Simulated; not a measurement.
# Ta_Al (+1) in a 56-atom cell of Al2HgS4 (I-4)

One charge state (+1) of a substitutional impurity in Al2HgS4 (I-4), run in a cell of 56 host atoms with 1 Al taken out and 1 Ta put in.

Program: an electronic-structure code. Level of theory: plane-wave PAW DFT, PBEsol; relaxation and single points of a defect supercell at fixed charge in a uniform background. Results are calculated unless marked as measured.

## (1) Starting point

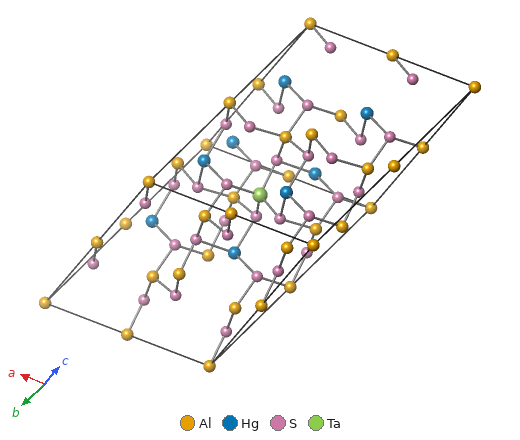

The cell as given, from a free direction (aluminium orange, mercury blue, sulfur pink, tantalum green). Bonds to atoms that aren't drawn are left out. Some periodic images of atoms are drawn too.

The cell holds 56 atoms: 15 Al, 8 Hg, 32 S and 1 Ta. Cell: a = 12.839 Å, b = 12.839 Å, c = 12.839 Å, α = 129.2°, β = 129.2°, γ = 74.7°. It derives from Al2HgS4 (space group I-4). Nearest the centre at fractional (0.625, 0.375, 0.750): Ta36 at 0.00 Å, S54 at 2.26 Å, S39 at 2.26 Å, S14 at 2.26 Å, S41 at 2.26 Å, Al44 at 3.75 Å, Hg45 at 3.75 Å, Al9 at 3.75 Å. The cell carries charge +1.

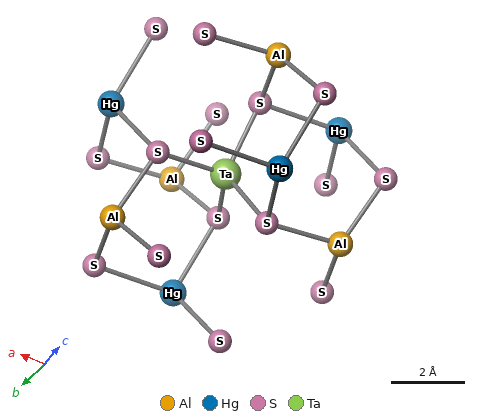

The atoms within 5 Å of the centre.

As a file:

```xyz
56
Lattice="-5.5083 5.5083 10.2057 5.5083 -5.5083 10.2057 5.5083 5.5083 -10.2057" Properties=species:S:1:pos:R:3 pbc="T T T"
Al    2.7542    0.0000    2.5514
Al    0.0000    0.0000    5.1028
Hg    0.0000    0.0000    0.0000
S     1.2609   -1.2552    3.7011
S     1.4932    4.0094   -1.4017
S     1.4989    1.4932    1.4017
S     1.2552    1.2609    6.5045
Al    5.5083    2.7542   -2.5514
Al    2.7542    2.7542    0.0000
Hg    2.7542    2.7542   -5.1028
S     4.0151    1.4989   -1.4017
S     4.2474    6.7635   -6.5045
S     4.2531    4.2474   -3.7011
S     4.0094    4.0151    1.4017
Al    5.5083   -2.7542    7.6542
Al    2.7542   -2.7542   10.2057
Hg    2.7542   -2.7542    5.1028
S     4.0151   -4.0094    8.8039
S     4.2474    1.2552    3.7011
S     4.2531   -1.2609    6.5045
S     4.0094   -1.4932   11.6074
Al    8.2625    0.0000    2.5514
Al    5.5083    0.0000    5.1028
Hg    5.5083    0.0000    0.0000
S     6.7692   -1.2552    3.7011
S     7.0015    4.0094   -1.4017
S     7.0072    1.4932    1.4017
S     6.7635    1.2609    6.5045
Al    0.0000    2.7542    7.6542
Al   -2.7542    2.7542   10.2057
Hg   -2.7542    2.7542    5.1028
S    -1.4932    1.4989    8.8039
S    -1.2609    6.7635    3.7011
S    -1.2552    4.2474    6.5045
S    -1.4989    4.0151   11.6074
Ta    2.7542    5.5083    2.5514
Al    0.0000    5.5083    5.1028
Hg    0.0000    5.5083    0.0000
S     1.2609    4.2531    3.7011
S     1.4932    9.5177   -1.4017
S     1.4989    7.0015    1.4017
S     1.2552    6.7692    6.5045
Al    2.7542    0.0000   12.7571
Al    0.0000    0.0000   15.3085
Hg    0.0000    0.0000   10.2057
S     1.2609   -1.2552   13.9068
S     1.4932    4.0094    8.8039
S     1.4989    1.4932   11.6074
S     1.2552    1.2609   16.7102
Al    5.5083    2.7542    7.6542
Al    2.7542    2.7542   10.2057
Hg    2.7542    2.7542    5.1028
S     4.0151    1.4989    8.8039
S     4.2474    6.7635    3.7011
S     4.2531    4.2474    6.5045
S     4.0094    4.0151   11.6074
```

Known beforehand: the electronic dielectric constant, (6.12, 6.12, 5.71), and the static one, (10.48, 10.48, 9.47), computed on the host (DFPT, PBEsol).

The cell's shortest repeat is 11.0 Å.

The run is spin-polarised, with the moment locked to 1 μB.

## (2) Relaxing the atoms, PBEsol

The atoms start from small random displacements, which break the site symmetry. Forces are taken at one point at (¼, ¼, ¼). The cell holds 1 electron fewer than the neutral one, with a uniform background that keeps it neutral on the whole. The electron count is odd, so at least one spin is unpaired; this run locks the moment at 1 μB.

Input file qp1_M1.relax/input.yaml:

```yaml
crystal:
  lattice:
    - [-2.75415189, 2.75415189, 5.10282578]
    - [2.75415189, -2.75415189, 5.10282578]
    - [2.75415189, 2.75415189, -5.10282578]
  atoms:
    - { symbol: Al, position: [0.25, 0.75, 0.5] }
    - { symbol: Al, position: [0.5, 0.5, 0.0] }
    - { symbol: Hg, position: [0.0, 0.0, 0.0] }
    - { symbol: S, position: [0.13477845, 0.59156486, 0.00103587] }
    - { symbol: S, position: [0.59052899, 0.13374258, 0.99896413] }
    - { symbol: S, position: [0.40843514, 0.40947101, 0.54321359] }
    - { symbol: S, position: [0.86625742, 0.86522155, 0.45678641] }
  supercell: [2, 2, 2]
  defects: [{ substitution: { at: 35, symbol: Ta } }]
total_charge: 1
basis:
  ecutwfc: 420
  xc_grid: 2
hamiltonian:
  xc: pbesol
kpoints:
  mp_grid: { grid: [1, 1, 1], shift: [0.25, 0.25, 0.25] }
magnetization:
  spin_polarized: true
  initial_magnetization: 1
  spin_locking: { lock_magnetization: hard }
scf:
  occupations: { method: fixed }
  max_iter: 100
output:
  forces: true
  charged_corrections: { epsilon: [6.12, 6.12, 5.71], static_epsilon: [10.48, 10.48, 9.47] }
relax:
  f_tol: 0.02
  max_steps: 80
  random_displacement: { seed: 4658 }
checkpoint:
  write: "../qp1_M1.relax.run"
  compress: false
  write_wavefunctions: true
  write_every: 100000
```

Run with:

```bash
$ dft run input.yaml --threads 4 --pin off --max-ram 6594MiB --backend cpu --events-out ev --progress --plain --runs-dir out
```

Numbers of over 12 decimals in the logs are rounded to 6 here.

Log:

```text
[... repeated set-up lines and file paths are left out, and long positions are rounded to six places ...]
Engine: dft, aarch64-unknown-linux-gnu
Pseudopotentials: kind: paw
Pseudopotential: Al, paw, valence charge 3, recommended cutoff 420 eV (normal), Al.paw
Pseudopotential: Hg, paw, valence charge 20, recommended cutoff 420 eV (normal), Hg.paw
Pseudopotential: S, paw, valence charge 6, recommended cutoff 420 eV (normal), S.paw
Pseudopotential: Ta, paw, valence charge 13, recommended cutoff 420 eV (normal), Ta.paw
Functional definition: PBEsol
  exchange = pbesol_x
  correlation = pbesol_c
Crystal: 56 atoms, lattice volume = 1238.615 Å³
Basis set: ecut = 420 eV, 24211 PW (Γ), exchange–correlation on 180×180×180 points (8 copies of the dense FFT grid, shifted against one another)
Bands: 261, of which v1, the nominal top of the filled ones, is band 205 counted from 1 (204 counted from 0)
Symmetry: 1 space group operations
k-points: 1
Non-local potential: Al, projectors of the file, l = 0: 2, l = 1: 2, l = 2: 1
Non-local potential: Hg, projectors of the file, l = 0: 3, l = 1: 2, l = 2: 2, l = 3: 1
Non-local potential: S, projectors of the file, l = 0: 2, l = 1: 2, l = 2: 2
Non-local potential: Ta, projectors of the file, l = 0: 3, l = 1: 2, l = 2: 2, l = 3: 1
PAW form: soft (Blöchl's): semilocal exchange-correlation on the pseudo side does not see the compensation charge
PAW frozen core: Al, regenerated for the run's functional, and the local potential with it (the file was generated under x = pbe(κ = 0.804, μ = 0.219515), c = pbe(β = 0.066725))
PAW frozen core: Hg, regenerated for the run's functional, and the local potential with it (the file was generated under x = pbe(κ = 0.804, μ = 0.219515), c = pbe(β = 0.066725))
PAW frozen core: S, regenerated for the run's functional, and the local potential with it (the file was generated under x = pbe(κ = 0.804, μ = 0.219515), c = pbe(β = 0.066725))
PAW frozen core: Ta, regenerated for the run's functional, and the local potential with it (the file was generated under x = pbe(κ = 0.804, μ = 0.219515), c = pbe(β = 0.066725))
PAW one-centre angular grid: Al, 110 points (default); XC on 64 Gauss nodes
PAW one-centre angular grid: Hg, 590 points (default); XC on 64 Gauss nodes
PAW one-centre angular grid: S, 110 points (default); XC on 64 Gauss nodes
PAW one-centre angular grid: Ta, 590 points (default); XC on 64 Gauss nodes
Initial density: superposition of atomic densities (chi_scale 0.1, normalization cell, long waves kept (reshape's long-wave potential 0.13 eV rms))
Starting moments: Σ|m| = 1 μB on 56 of 56 sites
Initial wavefunctions: pseudopotential atomic-orbital guess
Functional: x = pbesol(κ = 0.804, μ = 0.123457), c = pbesol(β = 0.046)
SCF iter   1: F=—  HF=-155408.228192 eV  |F-HF|=—  |Δ(HF+E_count)|=         —  Δρ=2.84e-2 (↑2.84e-2 ↓2.74e-2)  dr2=8.61e1  dr2_m=7.28e-2  M=1.000 μB ∫|m|=1.009 μB  β_m=0.30  ethr=3.10e-3  ⟨swp⟩=5.0  Hψ=1600  notcnv=0  defer=104
preconditioner: auto → Resta (q_TF=auto, 2.268 Å⁻¹)  ε∞=5.3  [insulator: Δε(μ)=0.279 eV  Ē_g=9.333 eV  n_scr=250 (ndim 8)  ℏωp=19.4 eV  f_vac=0.000  ε∞_Penn≈5.3]
spin=Collinear: Resta preconditioning applied to the charge; magnetization (m = ρ↑ − ρ↓) channel mixes plain (no charge-response kernel on spin).
SCF iter   2: F=—  HF=-155393.496704 eV  |F-HF|=—  |Δ(HF+E_count)|=    1.47e1  Δρ=1.67e-2 (↑1.67e-2 ↓1.63e-2)  dr2=2.56e1  dr2_m=6.40e-2  M=1.000 μB ∫|m|=1.018 μB  β_m=0.46  ethr=3.10e-3  ⟨swp⟩=3.0  Hψ=817  notcnv=0  defer=104
SCF iter   3: F=—  HF=-155386.208937 eV  |F-HF|=—  |Δ(HF+E_count)|=    7.29e0  Δρ=6.37e-3 (↑6.37e-3 ↓6.00e-3)  dr2=2.81e0  dr2_m=9.53e-3  M=1.000 μB ∫|m|=1.082 μB  β_m=0.52  ethr=3.10e-3  ⟨swp⟩=3.5  Hψ=789  notcnv=0  defer=107
SCF iter   4: F=—  HF=-155385.570218 eV  |F-HF|=—  |Δ(HF+E_count)|=   6.39e-1  Δρ=2.28e-3 (↑2.24e-3 ↓2.28e-3)  dr2=2.42e-1  dr2_m=5.96e-4  M=1.000 μB ∫|m|=1.102 μB  β_m=0.63  ethr=6.88e-4  ⟨swp⟩=3.0  Hψ=705  notcnv=0  defer=108
SCF iter   5: F=—  HF=-155385.565623 eV  |F-HF|=—  |Δ(HF+E_count)|=   4.60e-3  Δρ=6.79e-4 (↑6.79e-4 ↓6.70e-4)  dr2=2.94e-2  dr2_m=8.02e-5  M=1.000 μB ∫|m|=1.120 μB  β_m=0.71  ethr=5.91e-5  ⟨swp⟩=3.0  Hψ=615  notcnv=0  defer=109
SCF iter   6: F=—  HF=-155385.570664 eV  |F-HF|=—  |Δ(HF+E_count)|=   5.04e-3  Δρ=2.01e-4 (↑1.92e-4 ↓2.01e-4)  dr2=2.63e-3  dr2_m=6.79e-6  M=1.000 μB ∫|m|=1.126 μB  β_m=0.86  ethr=7.18e-6  ⟨swp⟩=3.0  Hψ=698  notcnv=0  defer=109
SCF iter   7: F=—  HF=-155385.573627 eV  |F-HF|=—  |Δ(HF+E_count)|=   2.96e-3  Δρ=6.42e-5 (↑6.42e-5 ↓6.26e-5)  dr2=2.63e-4  dr2_m=3.68e-7  M=1.000 μB ∫|m|=1.129 μB  β_m=0.91  ethr=6.44e-7  ⟨swp⟩=2.0  Hψ=791  notcnv=0  defer=109
SCF iter   8: F=—  HF=-155385.573763 eV  |F-HF|=—  |Δ(HF+E_count)|=   1.37e-4  Δρ=2.34e-5 (↑1.98e-5 ↓2.34e-5)  dr2=3.25e-5  dr2_m=2.33e-7  M=1.000 μB ∫|m|=1.129 μB  β_m=0.91  ethr=6.44e-8  ⟨swp⟩=2.0  Hψ=791  notcnv=0  defer=109
SCF iter   9: F=—  HF=-155385.573766 eV  |F-HF|=—  |Δ(HF+E_count)|=   2.33e-6  Δρ=7.30e-6 (↑6.05e-6 ↓7.30e-6)  dr2=2.61e-6  dr2_m=8.19e-8  M=1.000 μB ∫|m|=1.129 μB  β_m=0.94  ethr=2.44e-9  ⟨swp⟩=4.0  Hψ=1350  notcnv=0
SCF iter  10: F=-155385.573767 eV  HF=-155385.573767 eV  |F-HF|=5.29e-8  |Δ(HF+E_count)|=   8.91e-7  Δρ=1.52e-6 (↑1.50e-6 ↓1.52e-6)  dr2=1.33e-7  dr2_m=5.55e-9  M=1.000 μB ∫|m|=1.129 μB  ethr=6.39e-10  ⟨swp⟩=3.0  Hψ=1231  notcnv=0
SCF 1 converged in 10 iterations: F = -155385.573767 eV  dr2 = 1.33e-7
  greatest PAW one-centre occupation: 1.000 electrons in one spin orbital (limit 2), on the Hg atom at site 16 (counted from 0), in its partial waves of l = 0
relax step   1: F+E_penalty+E_count = -155385.57376663 eV  Δ(F+E_penalty+E_count) = +0.000e0 eV  max|allowed force component| = 1.743e0 eV/Å  Δτ_max = 0.0000 Å  (10 SCF iters, dr2 threshold 1.00e-5 eV, accepted)
[... the SCF cycles and remarks between the steps are left out from here to the last step ...]
relax step   2: F+E_penalty+E_count = -155386.75223295 eV  Δ(F+E_penalty+E_count) = -1.178e0 eV  max|allowed force component| = 4.982e-1 eV/Å  Δτ_max = 0.1447 Å  (6 SCF iters, dr2 threshold 1.00e-4 eV, accepted)
relax step   3: F+E_penalty+E_count = -155386.89224584 eV  Δ(F+E_penalty+E_count) = -1.400e-1 eV  max|allowed force component| = 1.637e-1 eV/Å  Δτ_max = 0.0979 Å  (6 SCF iters, dr2 threshold 1.55e-5 eV, accepted)
relax step   4: F+E_penalty+E_count = -155386.92887186 eV  Δ(F+E_penalty+E_count) = -3.663e-2 eV  max|allowed force component| = 3.622e-2 eV/Å  Δτ_max = 0.0526 Å  (7 SCF iters, dr2 threshold 2.19e-6 eV, accepted)
SCF iter   1: F=—  HF=-155386.931007 eV  |F-HF|=—  |Δ(HF+E_count)|=         —  Δρ=3.89e-4 (↑3.89e-4 ↓3.88e-4)  dr2=7.47e-3  dr2_m=6.99e-6  M=1.000 μB ∫|m|=1.143 μB  β_m=0.30  ethr=2.10e-5  ⟨swp⟩=5.0  Hψ=1031  notcnv=0  defer=109
SCF iter   2: F=—  HF=-155386.929892 eV  |F-HF|=—  |Δ(HF+E_count)|=   1.11e-3  Δρ=2.74e-4 (↑2.73e-4 ↓2.74e-4)  dr2=3.32e-3  dr2_m=3.88e-6  M=1.000 μB ∫|m|=1.143 μB  β_m=0.60  ethr=1.83e-6  ⟨swp⟩=1.0  Hψ=548  notcnv=0  defer=108
SCF iter   3: F=—  HF=-155386.929111 eV  |F-HF|=—  |Δ(HF+E_count)|=   7.82e-4  Δρ=4.53e-5 (↑4.53e-5 ↓4.50e-5)  dr2=9.57e-5  dr2_m=2.36e-7  M=1.000 μB ∫|m|=1.143 μB  β_m=0.69  ethr=8.13e-7  ⟨swp⟩=2.0  Hψ=691  notcnv=0  defer=107
SCF iter   4: F=—  HF=-155386.930230 eV  |F-HF|=—  |Δ(HF+E_count)|=   1.12e-3  Δρ=1.68e-5 (↑1.68e-5 ↓1.57e-5)  dr2=2.85e-5  dr2_m=3.80e-8  M=1.000 μB ∫|m|=1.143 μB  β_m=0.68  ethr=2.34e-8  ⟨swp⟩=2.0  Hψ=787  notcnv=0  defer=104
SCF iter   5: F=—  HF=-155386.930228 eV  |F-HF|=—  |Δ(HF+E_count)|=   2.54e-6  Δρ=5.51e-6 (↑5.51e-6 ↓5.25e-6)  dr2=2.54e-6  dr2_m=4.06e-9  M=1.000 μB ∫|m|=1.143 μB  β_m=0.71  ethr=6.98e-9  ⟨swp⟩=2.0  Hψ=757  notcnv=0  defer=104
SCF iter   6: F=—  HF=-155386.930228 eV  |F-HF|=—  |Δ(HF+E_count)|=   1.72e-7  Δρ=2.21e-6 (↑2.19e-6 ↓2.21e-6)  dr2=3.08e-7  dr2_m=1.82e-10  M=1.000 μB ∫|m|=1.143 μB  β_m=0.86  ethr=6.21e-10  ⟨swp⟩=2.0  Hψ=600  notcnv=0  defer=104
SCF iter   7: F=-155386.930228 eV  HF=-155386.930228 eV  |F-HF|=6.32e-9  |Δ(HF+E_count)|=   1.48e-7  Δρ=5.35e-7 (↑5.35e-7 ↓5.32e-7)  dr2=2.05e-8  dr2_m=9.54e-12  M=1.000 μB ∫|m|=1.143 μB  ethr=2.44e-11  ⟨swp⟩=3.5  Hψ=1279  notcnv=0
SCF 5 converged in 7 iterations: F = -155386.930228 eV  dr2 = 2.05e-8
relax step   5: F+E_penalty+E_count = -155386.93022813 eV  Δ(F+E_penalty+E_count) = -1.356e-3 eV  max|allowed force component| = 1.938e-2 eV/Å  Δτ_max = 0.0212 Å  (7 SCF iters, accepted)
NSCF: frozen V_eff on 1 k-points
the band table was solved once a step of the walk had ended and its energy, with any forces and stress, was formed, with the checks that follow a solve (2414 applications of the Hamiltonian). They found nothing against the state; [...]
SCF converged after 7 iterations
Stability checked in part: among states of this total moment the steps that led to this state did not find it unstable. No probe was made; neither looks for a lower state of another moment (fixed_total_moment; see scf.lower_state_search)
Magnetization: 1.0000 μB (205.0000 up, 204.0000 down)
Absolute magnetization: 1.1449 μB (∫|ρ↑−ρ↓|, with the PAW one-centre terms)
Spin contamination: 0.0035 ħ² per cell (⟨S²⟩ above its minimum at these occupations)
Per-site moments (μB) at R_I (Å): [(-8.493144581419702e-5, 0.933913), (0.000246886, 0.933089), (0.000597142, 1.042651), [... 53 left out ...]
Free energy (F): -155386.930228 eV
Harris-Foulkes:  -155386.930228 eV  (|F-HF|=6.32e-9)
Internal energy: -155386.930228 eV  (E = F + TS)
E sigma→0 (E₀):  -155386.930228 eV
Fermi energy:    6.997970 (↑ 6.997970, ↓ 5.051319) eV
--- Per-component energies (eV) ---
  E_band       = -4641.814284
  E_kinetic    = 8952.628489
  E_local      = -37819.905328  (includes V_loc(G=0)·N_el)
  E_nonlocal   = 1699.032713
  E_hartree    = 15952.908391
  E_xc         = -5622.970763
  E_vxc        = -5514.423373  (∫ρ·V_xc dr)
  E_paw        = -112188.773867  (= ΣΔE_a)
  E_vpaw       = -3864.968627  (= ΣTr[D̂ρ^β])
  E_aug_tail   = 0.007429  (compensation charges beyond the density's cutoff)
  E_ewald      = -26364.969612
  E_core_change = 5.112320  (= ΣΔE_core)
  E_smearing   = -0.000000  (= −TS)
  E_closure    = 0.000000  (closes the sum)
  E_deformation_potential = 12.263446  (in the stress; not in F)
  Σ components = -155386.930228   (vs F -155386.930228, Δ=0.00e0)
--- Forces (eV/Å), atoms counted from 1 ---
  atom   1  Al    -0.00056773     0.00115762    -0.00036669
  atom   2  Al     0.00104210     0.00305107     0.00204421
  [... 6 atoms left out ...]
  atom   9  Al    -0.00605214     0.00386179    -0.00216869
  [... 4 atoms left out ...]
  atom  14  S      0.00830028    -0.00129431     0.00271207
  [... 15 atoms left out ...]
  atom  30  Al     0.00539948    -0.00345107    -0.00062044
  [... 5 atoms left out ...]
  atom  36  Ta     0.00050792     0.00169612     0.00002842
  [... 1 atom left out ...]
  atom  38  Hg    -0.01937894     0.00426858     0.00573576
  atom  39  S     -0.00219564    -0.00862566    -0.00346367
  [... 1 atom left out ...]
  atom  41  S     -0.00678090     0.00130864     0.00592564
  [... 2 atoms left out ...]
  atom  44  Al    -0.00321639    -0.00344766    -0.00104526
  atom  45  Hg     0.01801992    -0.00395871     0.00612867
  [... 8 atoms left out ...]
  atom  54  S      0.00188569     0.00563606    -0.00183583
  [... 2 atoms left out ...]
  max |Σ_I F_I| component: 7.34e-6 eV/Å
--- Charged-cell corrections in eV (Makov–Payne, q = +1.000 e, ε = [10.480, 10.480, 9.470]) ---
  F (periodic)     = -155386.930228  (uncorrected; the corrections below are reported, never added to it)
  E_corr1          = +0.189999  (monopole, q²α_M/2ε̄L, of the cell on which ε is isotropic)
  F Makov-Payne    = -155386.740229  (F + E_corr1; no measured alignment; for a localised charge, not one spread in a band: unchecked)
  no potential alignment in this run, which stands beside a crystal: run the host's input off dft write-host-input, and read the two finished runs by dft place-levels (neither reads a slab, a wire or a sheet, whose cell leaves a vacuum)
--- Band table (eV) ---
  k-point 0 ↑: bands = ["-108.4193", "-108.4192", "-108.4191", "-108.4191", [... 253 left out ...] "11.7737", "11.7793", "11.7868", "11.8316"]
  k-point 0 ↓: bands = ["-108.4178", "-108.4178", "-108.4176", "-108.4176", [... 253 left out ...] "11.7800", "11.7867", "11.7941", "11.8462"]
--- Relaxed structure (5 steps of the walk, 5 accepted, 0 SCFs on fresh bases) ---
  F+E_penalty+E_count = -155386.93022813 eV   max|allowed force component| = 1.938e-2 eV/Å
  atoms:
    - { symbol: Al, position: [0.125225, 0.375294, 0.250064] }
    - { symbol: Al, position: [0.249242, 0.248040, -0.002002] }
    [... 6 atoms left out ...]
    - { symbol: Al, position: [0.241696, 0.245625, 0.491488] }
    [... 4 atoms left out ...]
    - { symbol: S, position: [0.430452, 0.428048, 0.731552] }
    [... 15 atoms left out ...]
    - { symbol: Al, position: [0.754135, 0.250203, 0.008677] }
    [... 5 atoms left out ...]
    - { symbol: Ta, position: [0.625224, 0.375104, 0.750111] }
    [... 1 atom left out ...]
    - { symbol: Hg, position: [0.487346, -0.014278, 0.484357] }
    - { symbol: S, position: [0.572486, 0.303757, 0.502573] }
    [... 1 atom left out ...]
    - { symbol: S, position: [0.696548, 0.198837, 0.768613] }
    [... 2 atoms left out ...]
    - { symbol: Al, position: [0.749995, 0.758622, 0.003902] }
    - { symbol: Hg, position: [0.501597, 0.503207, 0.015904] }
    [... 8 atoms left out ...]
    - { symbol: S, position: [0.801389, 0.569935, 0.997794] }
    [... 2 atoms left out ...]
```

Run time: 2.6 min. Hardware: 4 threads of Arm Neoverse V1, shared host; peak memory 3.7 GiB; 10 min of CPU time.

Step by step:

| step | energy less that of the first step (eV) | largest force component (eV/Å) |
| --- | --- | --- |
| 1 | 0.0000 | 1.7428 |
| 2 | -1.1785 | 0.4982 |
| 3 | -1.3185 | 0.1637 |
| 4 | -1.3551 | 0.0362 |
| 5 | -1.3565 | 0.0194 |

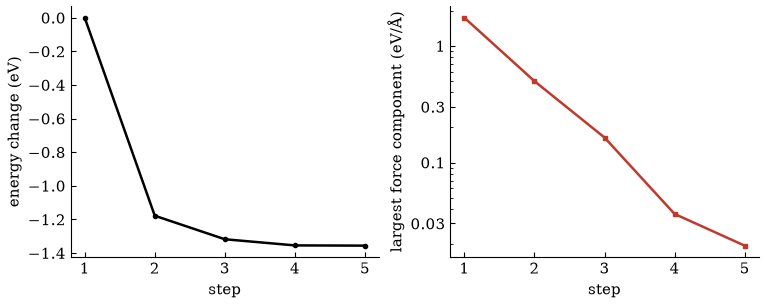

Energy and largest force along the relaxation.

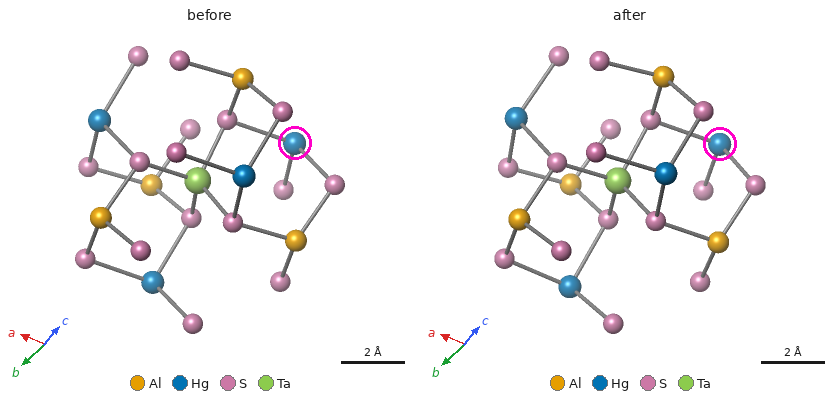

Before and after: the atoms that start within 5 Å of the centre. Hg38, which moves most, is ringed if it is among them.

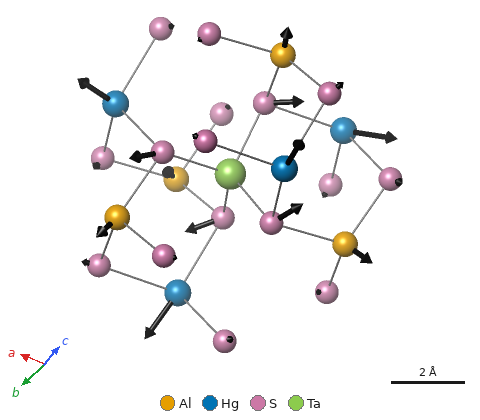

Displacements in the relaxation from the typed sites near the centre, exaggerated, the mean shift taken out; the longest in the cell stands for 0.17 Å.

The atoms that moved most (Å, from the sites as typed, ahead of the random displacement, the mean shift of all atoms taken out):

| atom | dx | dy | dz | length |
| --- | --- | --- | --- | --- |
| Hg38 | -0.095 | -0.078 | -0.118 | 0.170 |
| Hg45 | 0.096 | 0.078 | -0.116 | 0.170 |
| Hg17 | -0.077 | 0.095 | 0.117 | 0.169 |
| Hg52 | 0.077 | -0.096 | 0.115 | 0.169 |
| S41 | -0.007 | -0.027 | -0.110 | 0.114 |
| S39 | 0.027 | -0.005 | 0.110 | 0.113 |
| S14 | 0.007 | 0.027 | -0.109 | 0.112 |
| S54 | -0.027 | 0.007 | 0.108 | 0.112 |

The largest force component ends at 0.0194 eV/Å, within the tolerance of 0.02 eV/Å. The energy fell by 1.36 eV, counted from the randomly displaced start.

Neighbours of Ta36 at the end:

| atom | distance (Å) |
| --- | --- |
| S39 | 2.308 |
| S14 | 2.308 |
| S54 | 2.308 |
| S41 | 2.308 |
| Al30 | 3.836 |
| Al9 | 3.836 |
| Al44 | 3.836 |
| Al37 | 3.837 |

(Part 1 of 2 ends here.)

[Logs are printed without paths, hosts, clocks, repeated set-up lines and the standing remarks that a program may print on its own settings, such as how far it seeks lower states.]

[Hosts, paths, dates, database ids (printed as entryN), source tags and the programs' standing remarks are cut or masked in the printed files.]

[A defect's name tells the site on which it was built; relaxed atoms can leave that site.]

[For some hosts the program warned that the k-mesh of the response run may be too coarse for force constants and the static dielectric constant; such warnings are not shown here.]
